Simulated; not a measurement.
# GaAs (3C polytype, cell built by hand): band edges, effective masses and transport

How do electrons and holes move in GaAs (3C polytype, cell built by hand)? Find the band edges, their curvature and the transport coefficients against doping.

Calculated with an electronic-structure code; DFT r2SCAN, scalar-relativistic, plane waves, PAW; PAW set soft_1.

**What experiment says.**

For GaAs, zincblende (commercial semi-insulating (001) wafer, relaxed), “Investigation of Radiation Effect on Structural and Optical Properties of GaAs under High-Energy Electron Irradiation” (2022, pmc:9457441) gives, by high-resolution XRD, reciprocal space mapping: lattice constant a (cubic a from (004) reciprocal space maps; peak position was aligned …) 5.653 Å [Peak position aligned to 66.049 deg for all samples, so the value is effectively fixed by …].

For GaAs, zincblende (semi-insulating GaAs(001) reference substrate, 300 K), “Evidence of valence band perturbations in GaAsN/GaAs(001): A combined variable-angle spectroscopic ellipsometry and modulated photoreflectance investigation” (2008, arxiv:0805.2212) gives, by modulated photoreflectance, low-field lineshape fit: band gap (direct gap E0 at Gamma from PR) 1.418 ± 0.005 eV.

## Step 1: The starting structure

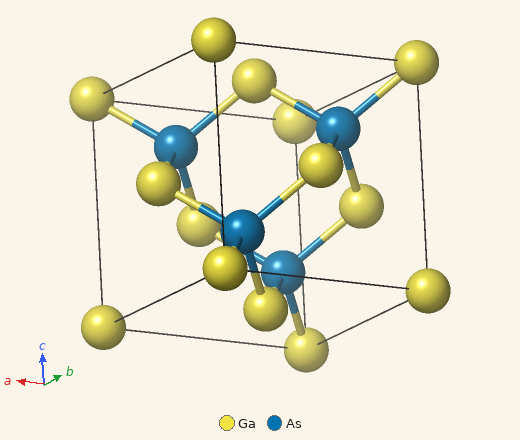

The cell as given, from a free direction (gallium yellow, arsenic blue). This picture shows the conventional cell, with its axes. Bonds to atoms that aren't drawn are left out. Some periodic images of atoms are drawn too.

## Step 2: A first look on a coarse mesh

A coarse mesh with broad smearing shows cheaply whether there is a gap and how far the cell is from rest. The later settings follow from it.

Input file input.yaml:

```yaml
crystal:
  lattice:
    - [0.0, 2.827013, 2.827013]
    - [2.827013, 0.0, 2.827013]
    - [2.827013, 2.827013, 0.0]
  atoms:
    - { symbol: Ga, position: [0.0, 0.0, 0.0] }
    - { symbol: As, position: [0.75, 0.75, 0.75] }
kpoints:
  mp_grid: { grid: [6, 6, 6] }
hamiltonian:
  xc: r2scan
  pseudopotentials: { kind: paw, paw: { folder: soft_1 } }
scf:
  occupations: { method: gaussian, width: 0.1 }
output:
  forces: true
  stress: true
  eigenvalues: true
```

Run with:

```
> dft run input.yaml --threads 4 --pin off --max-ram 9216MiB --backend cpu --events-out ev --progress --plain --runs-dir out
```

Numbers of over 12 decimals in the logs are rounded to 6 here.

Log:

```text
Engine: dft, x86_64-unknown-linux-gnu
Pseudopotentials: kind: paw
Pseudopotential: Ga, paw, valence charge 13, recommended cutoff 500 eV (meta_gga), soft_1/Ga.paw
Pseudopotential: As, paw, valence charge 15, recommended cutoff 500 eV (meta_gga), soft_1/As.paw
Functional definition: r2SCAN
  parameter k0 = 0.174
  parameter k1 = 0.065
  parameter a1 = 4.9479
  exchange = r2scan_x(k0 = k0, k1 = k1, a1 = a1)
  correlation = r2scan_c
Crystal: 2 atoms, lattice volume = 45.187 Å³
Basis set: ecut = 500 eV, 1139 PW (Γ), exchange–correlation on 120×120×120 points (64 copies of the dense FFT grid, shifted against one another)
Bands: 18, of which v1, the nominal top of the filled ones, is band 14 counted from 1 (13 counted from 0)
Symmetry: 24 space group operations
Space group: F-43m (ITA 216), of the structure as read, at distance tolerance 3.6e-5 Å
k-points: 16 of 216 (time reversal used)
Non-local potential: Ga, projectors of the file, l = 0: 2, l = 1: 2, l = 2: 3, l = 3: 1
Non-local potential: As, projectors of the file, l = 0: 2, l = 1: 2, l = 2: 3, l = 3: 1
PAW form: soft (Blöchl's): semilocal exchange-correlation on the pseudo side does not see the compensation charge
PAW frozen core: Ga, regenerated for the run's functional (the file was generated under x = pbe(κ = 0.804, μ = 0.219515), c = pbe(β = 0.066725))
PAW frozen core: As, regenerated for the run's functional (the file was generated under x = pbe(κ = 0.804, μ = 0.219515), c = pbe(β = 0.066725))
PAW one-centre angular grid: Ga, 590 points (default); XC on 160 Gauss nodes
PAW one-centre angular grid: As, 590 points (default); XC on 160 Gauss nodes
Initial density: superposition of atomic densities (chi_scale 0.1, normalization cell, long waves kept (reshape's long-wave potential 0.00 eV rms))
Initial wavefunctions: pseudopotential atomic-orbital guess
Functional: x = r2scan, c = r2scan; τ floored in thin density (d = 2e-4 eV/Å³)
iter 1 solved again at ethr=2.05e-3 eV; its pass at ethr=3.10e-3 eV (dr2=5.74e-1 eV) is discarded
SCF iter   1: F=—  HF=-8655.750256 eV  |F-HF|=—  |Δ(HF+E_count)|=         —  Δρ=4.94e-2  dr2=5.76e-1  dr2_τ=5.75e-3  ethr=2.05e-3  ⟨swp⟩=1.0  Hψ=1825  notcnv=0
preconditioner: auto → none  [insulator: Δε(μ)=0.836 eV  Ē_g=16.581 eV  σ=0.100 eV  W_gap=1.00  n_scr=14 (ndim 8)  ℏωp=23.4 eV  f_vac=0.001  D(μ)=0.00/eV (n_scr^D=0)  ε∞_Penn≈3.0]
SCF iter   2: F=—  HF=-8655.748281 eV  |F-HF|=—  |Δ(HF+E_count)|=   1.98e-3  Δρ=2.16e-2  dr2=1.08e-1  dr2_τ=6.69e-4  ethr=2.05e-3  ⟨swp⟩=3.2  Hψ=500  notcnv=0
SCF iter   3: F=—  HF=-8655.763201 eV  |F-HF|=—  |Δ(HF+E_count)|=   1.49e-2  Δρ=7.20e-3  dr2=1.30e-2  dr2_τ=1.43e-4  ethr=3.87e-4  ⟨swp⟩=2.1  Hψ=497  notcnv=0
SCF iter   4: F=—  HF=-8655.752786 eV  |F-HF|=—  |Δ(HF+E_count)|=   1.04e-2  Δρ=7.92e-4  dr2=1.10e-4  dr2_τ=3.75e-6  ethr=4.63e-5  ⟨swp⟩=2.1  Hψ=505  notcnv=0
SCF iter   5: F=—  HF=-8655.752823 eV  |F-HF|=—  |Δ(HF+E_count)|=   3.67e-5  Δρ=3.06e-4  dr2=1.69e-5  dr2_τ=5.19e-7  ethr=3.94e-7  ⟨swp⟩=2.0  Hψ=512  notcnv=0
SCF iter   6: F=—  HF=-8655.752834 eV  |F-HF|=—  |Δ(HF+E_count)|=   1.07e-5  Δρ=5.50e-5  dr2=6.07e-7  dr2_τ=1.04e-8  ethr=6.02e-8  ⟨swp⟩=2.9  Hψ=510  notcnv=0
SCF iter   7: F=-8655.752834 eV  HF=-8655.752834 eV  |F-HF|=1.42e-8  |Δ(HF+E_count)|=   5.44e-7  Δρ=8.61e-6  dr2=2.44e-8  dr2_τ=8.17e-10  ethr=3.57e-10  ⟨swp⟩=6.0  Hψ=1325  notcnv=0
SCF 1 converged in 7 iterations: F = -8655.752834 eV  dr2 = 2.44e-8
  greatest PAW one-centre occupation: 0.999 electrons in one spin orbital (limit 2), on the As atom at site 1 (counted from 0), in its partial waves of l = 2
SCF converged after 7 iterations
Free energy (F): -8655.752834 eV
Harris-Foulkes:  -8655.752834 eV  (|F-HF|=1.42e-8)
Internal energy: -8655.752834 eV  (E = F + TS)
E sigma→0 (E₀):  -8655.752834 eV
Fermi energy:    8.193727 eV
--- Per-component energies (eV) ---
  E_band       = -338.362406
  E_kinetic    = 209.039966
  E_local      = -3661.509264  (includes V_loc(G=0)·N_el)
  E_nonlocal   = -484.052892
  E_hartree    = 2136.456838
  E_xc         = -123.632504
  E_vxc        = -136.026687  (∫ρ·V_xc dr)
  E_paw        = -4031.372386  (= ΣΔE_a)
  E_vpaw       = -545.848070  (= ΣTr[D̂ρ^β])
  E_aug_tail   = 0.000051  (compensation charges beyond the density's cutoff)
  E_vtau       = 7.120848  (kinetic-family band-sum trace: ∫τ·v_τ [+ j·A + Jᵃ·Aᵃ] dr)
  E_ewald      = -2698.572183
  E_core_change = -2.110460  (= ΣΔE_core)
  E_smearing   = -0.000000  (= −TS)
  E_closure    = -0.000000  (closes the sum)
  Σ components = -8655.752834   (vs F -8655.752834, Δ=0.00e0)
--- Forces (eV/Å), atoms counted from 1 ---
  atom   1  Ga     0.00000000    -0.00000000    -0.00000000
  atom   2  As     0.00000000     0.00000000     0.00000000
  max |Σ_I F_I| component: 2.52e-17 eV/Å
--- Stress (GPa, compression-positive) ---
        0.438400      -0.000000      -0.000000
        0.000000       0.438400       0.000000
        0.000000       0.000000       0.438400
  P = ⅓ Tr σ = 0.4384 GPa (4.384 kbar)
--- Band table (eV; the first three rows and the last of 16) ---
  k-point 0: bands = [... 10 lower, -5.5227, 7.6799, 7.6799, 7.6799, 8.6969, 11.7295, 11.7295, 11.7295]
  k-point 1: bands = [... 10 lower, -5.1849, 4.9904, 7.2884, 7.2884, 9.7080, 12.2987, 12.2987, 12.7901]
  k-point 2: bands = [... 10 lower, -4.3166, 2.1930, 6.7204, 6.7204, 9.2762, 12.7382, 12.7382, 15.4795]
  k-point 15: bands = [... 10 lower, -2.8521, 0.8415, 4.2340, 4.3886, 11.2966, 11.4891, 15.3323, 15.6245]
```

Run time: 3.2 s. Hardware: 4 threads of Intel Xeon at 2.50GHz (Skylake/Cascade Lake), shared host; peak memory 0.46 GiB; 8.4 s of CPU time.

This step gave:

```yaml
free_energy: -8655.7528 eV
pressure: 0.4384 GPa
energy_per_atom: -4327.8764 eV
volume_per_atom: 22.59 Å³/atom
vbm_k: 0, 0, 0
cbm_k: 0, 0, 0
gap_on_the_ground_state_mesh: 1.017 eV
direct_gap_on_the_ground_state_mesh: 1.017 eV
```

The cell starts near rest (0.4 GPa), and the mesh shows a gap of 1.02 eV.

## Step 3: Relaxing the structure

Gaps and masses hang on the geometry, which is therefore relaxed at this level first.

input.yaml, the sections that differ from step 2:

```yaml
kpoints:
  mp_grid: { grid: [8, 8, 8] }
scf:
  occupations: { method: gaussian, width: 0.02 }
output:
  forces: true
  stress: true
  eigenvalues: true
  write_density: true
  write_potential: true
  elf: true
  volumetric_format: npy
relax:
  adjacent_minimum: "off"
  f_tol: 0.005
  max_steps: 80
  cell: { stress_tol: 0.05 }
# crystal, hamiltonian: as in step 2
```

Log:

```text
[...]
Crystal: 2 atoms, lattice volume = 45.187 Å³
Basis set: ecut = 500 eV, 1139 PW (Γ), exchange–correlation on 120×120×120 points (64 copies of the dense FFT grid, shifted against one another)
Bands: 18, of which v1, the nominal top of the filled ones, is band 14 counted from 1 (13 counted from 0)
Symmetry: 24 space group operations
[...]
k-points: 29 of 512 (time reversal used)
[...]
SCF iter   7: F=-8655.769732 eV  HF=-8655.769732 eV  |F-HF|=1.73e-8  |Δ(HF+E_count)|=   5.19e-7  Δρ=8.86e-6  dr2=2.84e-8  dr2_τ=8.73e-10  ethr=3.57e-10  ⟨swp⟩=9.3  Hψ=3942  notcnv=0
SCF 1 converged in 7 iterations: F = -8655.769732 eV  dr2 = 2.84e-8
[...]
relax step   1: F+E_penalty+E_count = -8655.76973161 eV  Δ(F+E_penalty+E_count) = +0.000e0 eV  max|allowed force component| = 6.072e-18 eV/Å  Δτ_max = 0.0000 Å  P = +0.441 GPa  Ω = 45.187 Å³  (7 SCF iters, dr2 threshold 1.00e-7 eV, accepted)
Crystal: 2 atoms, lattice volume = 45.421 Å³
[...]
SCF iter   4: F=-8655.770037 eV  HF=-8655.770037 eV  |F-HF|=8.47e-8  |Δ(HF+E_count)|=   1.18e-7  Δρ=1.95e-5  dr2=1.76e-7  dr2_τ=3.60e-9  ethr=7.14e-10  ⟨swp⟩=6.2  Hψ=3370  notcnv=0
SCF 2 converged in 4 iterations: F = -8655.770037 eV  dr2 = 1.76e-7
relax step   2: F+E_penalty+E_count = -8655.77003654 eV  Δ(F+E_penalty+E_count) = -3.049e-4 eV  max|allowed force component| = 6.288e-18 eV/Å  Δτ_max = 0.0000 Å  P = +0.059 GPa  Ω = 45.421 Å³  energy of the carried Pulay correction = -5.897e-5 eV  (4 SCF iters, dr2 threshold 2.00e-7 eV, accepted)
Crystal: 2 atoms, lattice volume = 45.457 Å³
[...]
SCF iter   4: F=-8655.770034 eV  HF=-8655.770034 eV  |F-HF|=1.70e-9  |Δ(HF+E_count)|=   2.05e-8  Δρ=3.82e-6  dr2=3.55e-9  dr2_τ=1.01e-10  ethr=3.07e-11  ⟨swp⟩=5.0  Hψ=2981  notcnv=0
SCF 3 converged in 4 iterations: F = -8655.770034 eV  dr2 = 3.55e-9
relax step   3: F+E_penalty+E_count = -8655.77003418 eV  Δ(F+E_penalty+E_count) = +2.354e-6 eV  max|allowed force component| = 1.417e-17 eV/Å  Δτ_max = 0.0000 Å  P = +0.001 GPa  Ω = 45.457 Å³  energy of the carried Pulay correction = -6.804e-5 eV  (4 SCF iters, dr2 threshold 8.58e-9 eV, accepted)
[...]
SCF iter   5: F=-8655.770116 eV  HF=-8655.770116 eV  |F-HF|=3.64e-12  |Δ(HF+E_count)|=  5.46e-12  Δρ=7.19e-8  dr2=4.37e-12  dr2_τ=3.22e-14  ethr=1.00e-12  ⟨swp⟩=5.3  Hψ=2136  notcnv=0
SCF 4 converged in 5 iterations: F = -8655.770116 eV  dr2 = 4.37e-12
relax step   4: F+E_penalty+E_count = -8655.77011574 eV  Δ(F+E_penalty+E_count) = -8.155e-5 eV  max|allowed force component| = 1.417e-17 eV/Å  Δτ_max = 0.0000 Å  P = +0.002 GPa  Ω = 45.457 Å³  stress off target by 1.88e-3 GPa  SCF on the basis re-selected at this cell (its energy is not comparable with the rows above)  (5 SCF iters)
basis re-selected at this cell: Δ(F+E_penalty+E_count) = -8.155e-5 eV, ΔP = +0.001 GPa vs the last step (what re-selecting the basis moved, of the pressure what is left beyond the Pulay correction that the steps carried, after the strain that the cell walked since its last selection, with what the two solves' SCF thresholds leave and, on support functions, any second-order correction that the steps lacked; it is no m [...]
SCF converged after 5 iterations
Free energy (F): -8655.770116 eV
[...]
Internal energy: -8655.770116 eV  (E = F + TS)
E sigma→0 (E₀):  -8655.770116 eV
Fermi energy:    8.079608 eV
[...]
--- Stress (GPa, compression-positive) ---
        0.001882      -0.000000       0.000000
        0.000000       0.001882       0.000000
        0.000000       0.000000       0.001882
  P = ⅓ Tr σ = 0.0019 GPa (0.019 kbar)
--- Band table (eV; the first three rows and the last of 29) ---
  k-point 0: bands = [... 10 lower, -5.5645, 7.5944, 7.5944, 7.5944, 8.5643, 11.6458, 11.6458, 11.6458]
  k-point 1: bands = [... 10 lower, -5.3736, 5.6877, 7.3545, 7.3545, 9.5534, 12.0043, 12.0043, 12.1603]
  k-point 2: bands = [... 10 lower, -4.8423, 3.4219, 6.9004, 6.9004, 9.4111, 12.5442, 12.5442, 14.0293]
  k-point 28: bands = [... 10 lower, -2.9086, 0.8395, 3.9840, 4.1918, 12.6009, 12.6619, 13.4951, 14.0879]
--- Relaxed structure (3 steps of the walk, 3 accepted, 1 SCFs on fresh bases) ---
  F+E_penalty+E_count = -8655.77011574 eV   max|allowed force component| = 1.417e-17 eV/Å   (the final SCF, on the basis selected at the relaxed cell)
  cell:  # Å, volume = 45.4575 Å³
    - [0, 2.832642, 2.832642]
    - [2.832642, 0, 2.832642]
    - [2.832642, 2.832642, 0]
  atoms:
    - { symbol: Ga, position: [0, 0, 0] }
    - { symbol: As, position: [0.75, 0.75, 0.75] }
```

Run time: 16 s. Hardware: 4 threads; peak memory 0.52 GiB; 53 s of CPU time.

The steps of the relaxation:

| step | energy less that of the first step (eV) | largest force component (eV/Å) | pressure (GPa) | volume (Å³) |
| --- | --- | --- | --- | --- |
| 1 | 0.0000 | 0.0000 | 0.44 | 45.19 |
| 2 | -0.0003 | 0.0000 | 0.06 | 45.42 |
| 3 | -0.0003 | 0.0000 | 0.00 | 45.46 |
| 4* | -0.0004 | 0.0000 | 0.00 | 45.46 |

Relaxation steps marked * repeat the geometry before them on a plane-wave basis chosen anew for their cell, so energy and pressure can jump there.

The run keeps the 24 symmetry operations that it works with, so distortions that break them were not tested.

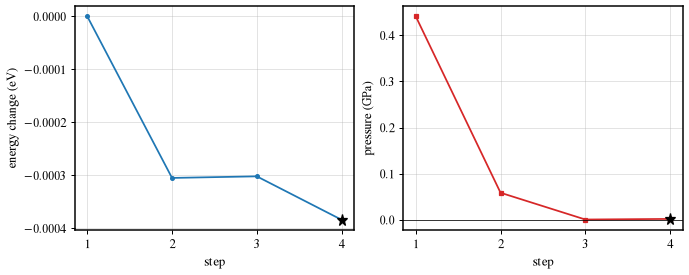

Energy and pressure along the relaxation. Stars mark steps on a basis chosen anew.

| conventional cell, symmetrised | before | after | change |
| --- | --- | --- | --- |
| a (Å) | 5.654 | 5.665 | +0.2 % |
| b (Å) | 5.654 | 5.665 | +0.2 % |
| c (Å) | 5.654 | 5.665 | +0.2 % |
| volume (Å³/atom) | 22.59 | 22.73 | +0.6 % |

Final coordinates:

```cif
data_structure
_symmetry_space_group_name_H-M 'P 1'
_symmetry_Int_Tables_number 1
_cell_length_a 4.0060
_cell_length_b 4.0060
_cell_length_c 4.0060
_cell_angle_alpha 60.000
_cell_angle_beta 60.000
_cell_angle_gamma 60.000
_cell_volume 45.46
loop_
_atom_site_label
_atom_site_type_symbol
_atom_site_fract_x
_atom_site_fract_y
_atom_site_fract_z
_atom_site_occupancy
Ga1 Ga 0.00000 0.00000 0.00000 1
As2 As 0.75000 0.75000 0.75000 1
```

Numbers from this step:

| Property | Result |
| --- | --- |
| free energy | -8655.7701 eV |
| pressure | 0.001882 GPa |
| energy per atom | -4327.8851 eV |
| volume per atom | 22.73 Å³/atom |
| gap on the ground-state mesh | 0.9699 eV |
| direct gap on the ground-state mesh | 0.9699 eV |

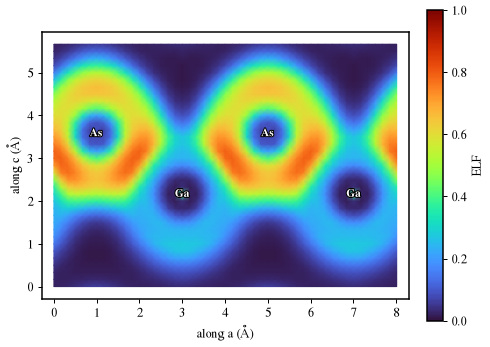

ELF in the ac plane of a cell with a along [110], b along [-110] and c along [001] of the cube at fractional y = 0.000, with atoms of Ga and As within 0.2 Å of it. It is the smooth field of the valence electrons, not physical close to the nuclei. The map starts off the cell's origin, so that atoms lie inside it.

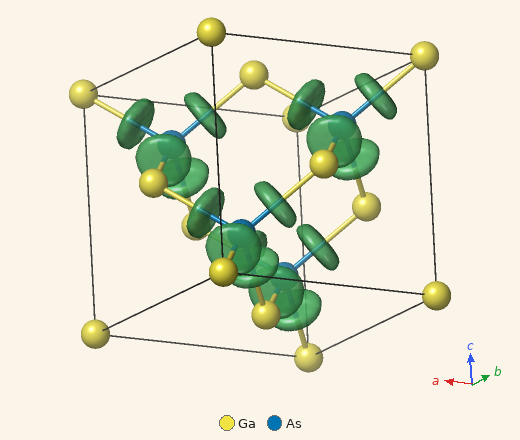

Surface of ELF = 0.71. Bonds to atoms that aren't drawn are left out.

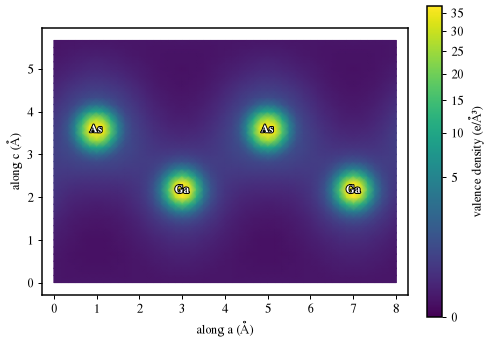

Valence density in the ac plane of a cell with a along [110], b along [-110] and c along [001] of the cube at fractional y = 0.000, with atoms of Ga and As within 0.2 Å of it. It is the smooth field of the valence electrons, not physical close to the nuclei. The map starts off the cell's origin, so that atoms lie inside it. The colour scale is stretched toward low values.

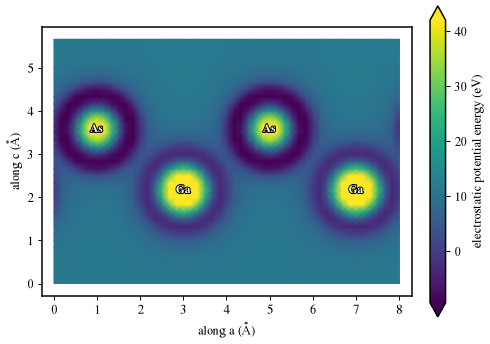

Electrostatic potential energy in the ac plane of a cell with a along [110], b along [-110] and c along [001] of the cube at fractional y = 0.000, with atoms of Ga and As within 0.2 Å of it. With pseudopotentials it is smooth inside the atoms' cores, unlike the true potential. The map starts off the cell's origin, so that atoms lie inside it.

[end of part 1 of 3]

[Launcher and loader lines and one remark on files are left out of these logs.]

[Logs are printed without paths, hosts, clocks, repeated set-up lines and the standing remarks that a program may print on its own settings, such as how far it seeks lower states.]

[Hosts, paths, dates, database ids (printed as entryN), source tags and the programs' standing remarks are cut or masked in the printed files.]
